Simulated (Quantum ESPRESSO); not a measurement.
**Relaxation of cell and atoms of AlCo (part 1 of 4)**

System: AlCo (2 atoms in the cell).
Method: Kohn-Sham DFT of a periodic cell, PBEsol, GBRV 1.5 PBEsol, spin-polarised (Quantum ESPRESSO 7.5).

The structure derives from a Materials Project entry.

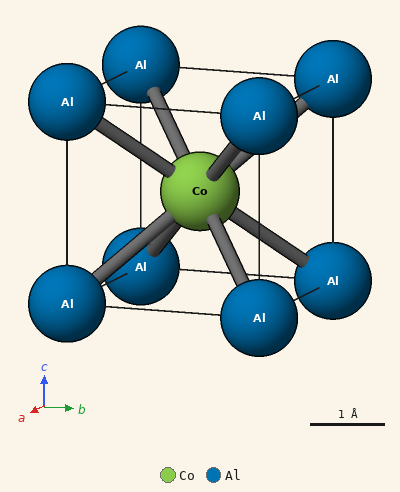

*The input geometry (ball-and-stick view of the cell of the calculation, seen slightly off an axis). An atom can appear more than once, as a periodic image.*

Near neighbours in the periodic cell (some may lie outside the picture): Co has 8 Al at 2.44 Å; Al has 8 Co at 2.44 Å.

The input:
```
&CONTROL
  calculation = 'vc-relax'
  prefix = 'pwscf'
  outdir = './tmp'
  pseudo_dir = './pseudo'
  tprnfor = .true.
  tstress = .true.
  disk_io = 'low'
  nstep = 40
  forc_conv_thr = 0.0004
  etot_conv_thr = 1d-05
/
&SYSTEM
  ibrav = 0
  nat = 2
  ntyp = 2
  ecutwfc = 56
  ecutrho = 448
  nbnd = 19
  occupations = 'smearing'
  smearing = 'fd'
  degauss = 0.00367493
  nspin = 2
  starting_magnetization(1) = 0.1176
  starting_magnetization(2) = 0
/
&ELECTRONS
  conv_thr = 4d-10
  electron_maxstep = 120
  mixing_beta = 0.3
/
&IONS
  ion_dynamics = 'bfgs'
/
&CELL
  cell_dynamics = 'bfgs'
  press = 0
  press_conv_thr = 0.3
/
ATOMIC_SPECIES
Co    58.9332 co_pbesol_v1.2.uspp.F.UPF
Al    26.9815 al_pbesol_v1.uspp.F.UPF
CELL_PARAMETERS angstrom
   2.8194032100    0.0000000000    0.0000000000
   0.0000000000    2.8194032100    0.0000000000
   0.0000000000    0.0000000000    2.8194032100
ATOMIC_POSITIONS angstrom
Co     1.4097016050    1.4097016050    1.4097016050
Al     0.0000000000    0.0000000000    0.0000000000
K_POINTS automatic
5 5 5 0 0 0
```

Run as:
```bash
OMP_NUM_THREADS=1 mpirun -n 2 pw.x -nk 2 -in pw.in > pw.out
```

What the program printed:
```
This program is part of the open-source Quantum ESPRESSO suite
     for quantum simulation of materials; please cite
         "P. Giannozzi et al., J. Phys.:Condens. Matter 21 395502 (2009);
         "P. Giannozzi et al., J. Phys.:Condens. Matter 29 465901 (2017);
         "P. Giannozzi et al., J. Chem. Phys. 152 154105 (2020);
          URL
     in publications or presentations arising from this work. More details at

     Message from routine setup:
     using ibrav=0 with symmetry is DISCOURAGED, use correct ibrav instead

     K-points division:     npool     =       2
     Subspace diagonalization in iterative solution of the eigenvalue problem:
     a serial algorithm will be used

     G-vector sticks info
     --------------------
     sticks:   dense  smooth     PW     G-vecs:    dense   smooth      PW
     Sum        1005     505    149                24207     8601    1419

     Using Slab Decomposition

     bravais-lattice index     =            0
     lattice parameter (alat)  =       5.3279  a.u.
     unit-cell volume          =     151.2405 (a.u.)^3
     number of atoms/cell      =            2
     number of atomic types    =            2
     number of electrons       =        20.00
     number of Kohn-Sham states=           19
     kinetic-energy cutoff     =      56.0000  Ry
     charge density cutoff     =     448.0000  Ry
     scf convergence threshold =      4.0E-10
     mixing beta               =       0.3000
     number of iterations used =            8  plain     mixing
     energy convergence thresh.=      1.0E-05
     force convergence thresh. =      4.0E-04
     press convergence thresh. =      3.0E-01
     Exchange-correlation= SLA  PW   PSX  PSC
                           (   1   4  10   8   0   0   0)
     nstep                     =           40

     celldm(1)=   5.327900  celldm(2)=   0.000000  celldm(3)=   0.000000
     celldm(4)=   0.000000  celldm(5)=   0.000000  celldm(6)=   0.000000

     crystal axes: (cart. coord. in units of alat)
               a(1) = (   1.000000   0.000000   0.000000 )
               a(2) = (   0.000000   1.000000   0.000000 )
               a(3) = (   0.000000   0.000000   1.000000 )

     reciprocal axes: (cart. coord. in units 2 pi/alat)
               b(1) = (  1.000000  0.000000  0.000000 )
               b(2) = (  0.000000  1.000000  0.000000 )
               b(3) = (  0.000000  0.000000  1.000000 )

     PseudoPot. # 1 for Co read from file:
     co_pbesol_v1.2.uspp.F.UPF
     Pseudo is Ultrasoft + core correction, Zval = 17.0
     Generated by new atomic code, or converted to UPF format
     Using radial grid of  863 points,  6 beta functions with:
                l(1) =   0
                l(2) =   0
                l(3) =   1
                l(4) =   1
                l(5) =   2
                l(6) =   2
     Q(r) pseudized with  8 coefficients,  rinner =    1.200   1.200   1.200
                                                       1.200   1.200

     PseudoPot. # 2 for Al read from file:
     al_pbesol_v1.uspp.F.UPF
     Pseudo is Ultrasoft + core correction, Zval =  3.0
     Generated by new atomic code, or converted to UPF format
     Using radial grid of  893 points,  3 beta functions with:
                l(1) =   0
                l(2) =   1
                l(3) =   2
     Q(r) pseudized with  8 coefficients,  rinner =    0.900   0.900   0.900
                                                       0.900   0.900

     atomic species   valence    mass     pseudopotential
     Co               17.00    58.93320     Co( 1.00)
     Al                3.00    26.98150     Al( 1.00)

     Starting magnetic structure
     atomic species   magnetization
     Co              0.118
     Al              0.000

     48 Sym. Ops., with inversion, found

   Cartesian axes

     site n.     atom                  positions (alat units)
         1        Co     tau(   1) = (   0.5000000   0.5000000   0.5000000  )
         2        Al     tau(   2) = (   0.0000000   0.0000000   0.0000000  )

     number of k points=    10  Fermi-Dirac smearing, width (Ry)=  0.0037
                       cart. coord. in units 2pi/alat
        k(    1) = (   0.0000000   0.0000000   0.0000000), wk =   0.0080000
        k(    2) = (   0.0000000   0.0000000   0.2000000), wk =   0.0480000
        k(    3) = (   0.0000000   0.0000000   0.4000000), wk =   0.0480000
        k(    4) = (   0.0000000   0.2000000   0.2000000), wk =   0.0960000
        k(    5) = (   0.0000000   0.2000000   0.4000000), wk =   0.1920000
        k(    6) = (   0.0000000   0.4000000   0.4000000), wk =   0.0960000
        k(    7) = (   0.2000000   0.2000000   0.2000000), wk =   0.0640000
        k(    8) = (   0.2000000   0.2000000   0.4000000), wk =   0.1920000
        k(    9) = (   0.2000000   0.4000000   0.4000000), wk =   0.1920000
        k(   10) = (   0.4000000   0.4000000   0.4000000), wk =   0.0640000

     Dense  grid:    24207 G-vectors     FFT dimensions: (  36,  36,  36)

     Smooth grid:     8601 G-vectors     FFT dimensions: (  25,  25,  25)

     Check: negative core charge=   -0.000014
     Generating pointlists ...
     new r_m :   0.3572 (alat units)  1.9033 (a.u.) for type    1
     new r_m :   0.3572 (alat units)  1.9033 (a.u.) for type    2

     Initial potential from superposition of free atoms

     starting charge      18.9976, renormalised to      20.0000
     Starting wfcs are   17 randomized atomic wfcs +    2 random wfcs

     Self-consistent Calculation

     iteration #  1     ecut=    56.00 Ry     beta= 0.30
     Davidson diagonalization with overlap
     ethr =  1.00E-02,  avg # of iterations =  4.9

     total energy              =    -299.57442517 Ry
     estimated scf accuracy    <      16.44335962 Ry

     total magnetization       =     0.31 Bohr mag/cell
     absolute magnetization    =     0.64 Bohr mag/cell

     iteration #  2     ecut=    56.00 Ry     beta= 0.30
     Davidson diagonalization with overlap
     ethr =  1.00E-02,  avg # of iterations =  2.9

     total energy              =    -304.19804160 Ry
     estimated scf accuracy    <      11.30578792 Ry

     total magnetization       =     0.03 Bohr mag/cell
     absolute magnetization    =     0.13 Bohr mag/cell

     iteration #  3     ecut=    56.00 Ry     beta= 0.30
     Davidson diagonalization with overlap
     ethr =  1.00E-02,  avg # of iterations =  2.1

     total energy              =    -304.98710100 Ry
     estimated scf accuracy    <       0.46499768 Ry

     total magnetization       =     0.14 Bohr mag/cell
     absolute magnetization    =     0.52 Bohr mag/cell

     iteration #  4     ecut=    56.00 Ry     beta= 0.30
     Davidson diagonalization with overlap
     ethr =  2.32E-03,  avg # of iterations =  1.8

     total energy              =    -305.02679053 Ry
     estimated scf accuracy    <       0.04881555 Ry

     total magnetization       =     0.20 Bohr mag/cell
     absolute magnetization    =     0.51 Bohr mag/cell

     iteration #  5     ecut=    56.00 Ry     beta= 0.30
     Davidson diagonalization with overlap
     ethr =  2.44E-04,  avg # of iterations =  2.5

     total energy              =    -304.98230483 Ry
     estimated scf accuracy    <       0.32877561 Ry

     total magnetization       =     0.12 Bohr mag/cell
     absolute magnetization    =     0.26 Bohr mag/cell

     iteration #  6     ecut=    56.00 Ry     beta= 0.30
     Davidson diagonalization with overlap
     ethr =  2.44E-04,  avg # of iterations =  2.0

     total energy              =    -305.02686027 Ry
     estimated scf accuracy    <       0.01838396 Ry

     total magnetization       =     0.02 Bohr mag/cell
     absolute magnetization    =     0.20 Bohr mag/cell

     iteration #  7     ecut=    56.00 Ry     beta= 0.30
     Davidson diagonalization with overlap
     ethr =  9.19E-05,  avg # of iterations =  1.2

     total energy              =    -305.02322109 Ry
     estimated scf accuracy    <       0.01532903 Ry

     total magnetization       =     0.05 Bohr mag/cell
     absolute magnetization    =     0.25 Bohr mag/cell

     iteration #  8     ecut=    56.00 Ry     beta= 0.30
     Davidson diagonalization with overlap
     ethr =  7.66E-05,  avg # of iterations =  1.7

     total energy              =    -305.02712848 Ry
     estimated scf accuracy    <       0.00316145 Ry

     total magnetization       =     0.02 Bohr mag/cell
     absolute magnetization    =     0.09 Bohr mag/cell

     iteration #  9     ecut=    56.00 Ry     beta= 0.30
     Davidson diagonalization with overlap
     ethr =  1.58E-05,  avg # of iterations =  1.8

     total energy              =    -305.02589725 Ry
     estimated scf accuracy    <       0.00566553 Ry

     total magnetization       =     0.01 Bohr mag/cell
     absolute magnetization    =     0.05 Bohr mag/cell

     iteration # 10     ecut=    56.00 Ry     beta= 0.30
     Davidson diagonalization with overlap
     ethr =  1.58E-05,  avg # of iterations =  1.1

     total energy              =    -305.02668454 Ry
     estimated scf accuracy    <       0.00018361 Ry

     total magnetization       =     0.00 Bohr mag/cell
     absolute magnetization    =     0.02 Bohr mag/cell

     iteration # 11     ecut=    56.00 Ry     beta= 0.30
     Davidson diagonalization with overlap
     ethr =  9.18E-07,  avg # of iterations =  1.2

     total energy              =    -305.02664378 Ry
     estimated scf accuracy    <       0.00020712 Ry

     total magnetization       =     0.00 Bohr mag/cell
     absolute magnetization    =     0.01 Bohr mag/cell

     iteration # 12     ecut=    56.00 Ry     beta= 0.30
     Davidson diagonalization with overlap
     ethr =  9.18E-07,  avg # of iterations =  1.3

     total energy              =    -305.02666565 Ry
     estimated scf accuracy    <       0.00000168 Ry

     total magnetization       =     0.00 Bohr mag/cell
     absolute magnetization    =     0.01 Bohr mag/cell

     iteration # 13     ecut=    56.00 Ry     beta= 0.30
     Davidson diagonalization with overlap
     ethr =  8.38E-09,  avg # of iterations =  2.0

     total energy              =    -305.02666819 Ry
     estimated scf accuracy    <       0.00000215 Ry

     total magnetization       =     0.00 Bohr mag/cell
     absolute magnetization    =     0.00 Bohr mag/cell

     iteration # 14     ecut=    56.00 Ry     beta= 0.30
     Davidson diagonalization with overlap
     ethr =  8.38E-09,  avg # of iterations =  1.0

     total energy              =    -305.02666836 Ry
     estimated scf accuracy    <       0.00000025 Ry

     total magnetization       =     0.00 Bohr mag/cell
     absolute magnetization    =     0.00 Bohr mag/cell

     iteration # 15     ecut=    56.00 Ry     beta= 0.30
     Davidson diagonalization with overlap
     ethr =  1.27E-09,  avg # of iterations =  1.5

     total energy              =    -305.02666846 Ry
     estimated scf accuracy    <       0.00000002 Ry

     total magnetization       =     0.00 Bohr mag/cell
     absolute magnetization    =     0.00 Bohr mag/cell

     iteration # 16     ecut=    56.00 Ry     beta= 0.30
     Davidson diagonalization with overlap
     ethr =  1.16E-10,  avg # of iterations =  1.0

     total energy              =    -305.02666846 Ry
     estimated scf accuracy    <       0.00000002 Ry

     total magnetization       =     0.00 Bohr mag/cell
     absolute magnetization    =     0.00 Bohr mag/cell

     iteration # 17     ecut=    56.00 Ry     beta= 0.30
     Davidson diagonalization with overlap
     ethr =  8.17E-11,  avg # of iterations =  1.5

     total energy              =    -305.02666847 Ry
     estimated scf accuracy    <          3.2E-09 Ry

     total magnetization       =     0.00 Bohr mag/cell
     absolute magnetization    =     0.00 Bohr mag/cell

     iteration # 18     ecut=    56.00 Ry     beta= 0.30
     Davidson diagonalization with overlap
     ethr =  1.60E-11,  avg # of iterations =  1.0

     total energy              =    -305.02666847 Ry
     estimated scf accuracy    <          5.3E-10 Ry

     total magnetization       =    -0.00 Bohr mag/cell
     absolute magnetization    =     0.00 Bohr mag/cell

     iteration # 19     ecut=    56.00 Ry     beta= 0.30
     Davidson diagonalization with overlap
     ethr =  2.63E-12,  avg # of iterations =  1.0

     Magnetic moment per site  (integrated on atomic sphere of radius R)
     atom   1 (R=0.357)  charge= 15.6620  magn= -0.0000
     atom   2 (R=0.357)  charge=  1.2400  magn=  0.0000

     End of self-consistent calculation

 ------ SPIN UP ------------

          k = 0.0000 0.0000 0.0000 (  1045 PWs)   bands (ev):

   -79.7759 -43.2093 -43.2093 -43.2093   3.4151  11.6297  11.6297  13.8760
    13.8760  13.8760  20.8280  20.8280  20.8280  23.6890  23.6890  30.1723
    36.6754  36.6754  36.6754

          k = 0.0000 0.0000 0.2000 (  1077 PWs)   bands (ev):

   -79.7747 -43.2264 -43.2079 -43.2079   4.1851  11.4315  11.8277  13.5147
    13.5147  13.9157  17.1881  21.8502  21.8502  23.5616  26.7179  32.4007
    32.4007  32.7157  34.4822

          k = 0.0000 0.0000 0.4000 (  1072 PWs)   bands (ev):

   -79.7727 -43.2540 -43.2056 -43.2056   6.3763   9.4578  12.1750  13.0256
    13.0256  13.9807  15.0785  23.2962  24.3379  24.3379  28.0439  28.0439
    29.0425  31.7877  32.5332

          k = 0.0000 0.2000 0.2000 (  1073 PWs)   bands (ev):

   -79.7734 -43.2251 -43.2245 -43.2065   4.9325  11.6819  11.7131  13.0868
    13.5143  13.6337  17.3015  18.6501  22.8246  24.8325  28.5410  29.5694
    32.6778  32.9888  33.9689

          k = 0.0000 0.2000 0.4000 (  1080 PWs)   bands (ev):

   -79.7714 -43.2522 -43.2223 -43.2042   7.0332   9.9352  12.2346  12.7837
    13.0982  13.6709  15.1537  20.0868  22.9045  25.2392  27.0507  28.5902
    31.5700  32.9914  33.8526

          k = 0.0000 0.4000 0.4000 (  1067 PWs)   bands (ev):

   -79.7694 -43.2494 -43.2492 -43.2020   8.6394  10.7659  11.9070  12.6194
    13.2048  13.2418  14.8491  17.7905  19.5240  27.0173  28.7433  29.9925
    31.0862  31.2013  33.5575

          k = 0.2000 0.2000 0.2000 (  1072 PWs)   bands (ev):

   -79.7722 -43.2239 -43.2230 -43.2230   5.6536  11.8211  11.8211  13.0765
    13.2133  13.2133  18.1772  18.1772  19.9831  27.4732  27.4732  29.2637
    30.7789  30.7789  35.4152

          k = 0.2000 0.2000 0.4000 (  1076 PWs)   bands (ev):

   -79.7702 -43.2504 -43.2211 -43.2205   7.6432  10.3816  12.0360  12.7230
    13.2812  13.4532  15.4385  20.2181  21.4639  23.3835  24.5264  29.7047
    31.7644  33.9325  35.9516

          k = 0.2000 0.4000 0.4000 (  1059 PWs)   bands (ev):

   -79.7682 -43.2477 -43.2474 -43.2183   9.0894  11.0659  11.3876  12.5954
    13.7094  13.7405  15.4708  17.9501  19.9219  22.6410  25.5212  26.0078
    31.0916  34.4996  38.0853

          k = 0.4000 0.4000 0.4000 (  1058 PWs)   bands (ev):

   -79.7662 -43.2450 -43.2447 -43.2447  10.0323  10.8924  10.8924  13.9823
    13.9823  14.6555  17.3354  17.3354  19.3449  21.3437  21.3437  22.5340
    26.6422  40.5228  40.5228

 ------ SPIN DOWN ----------

          k = 0.0000 0.0000 0.0000 (  1045 PWs)   bands (ev):
```

The PBEsol cell relaxation behind this (2 atoms in its input) took 19 s (wall time) on 2 MPI ranks of Arm Neoverse V2. The host was shared with other jobs, which can slow a run.
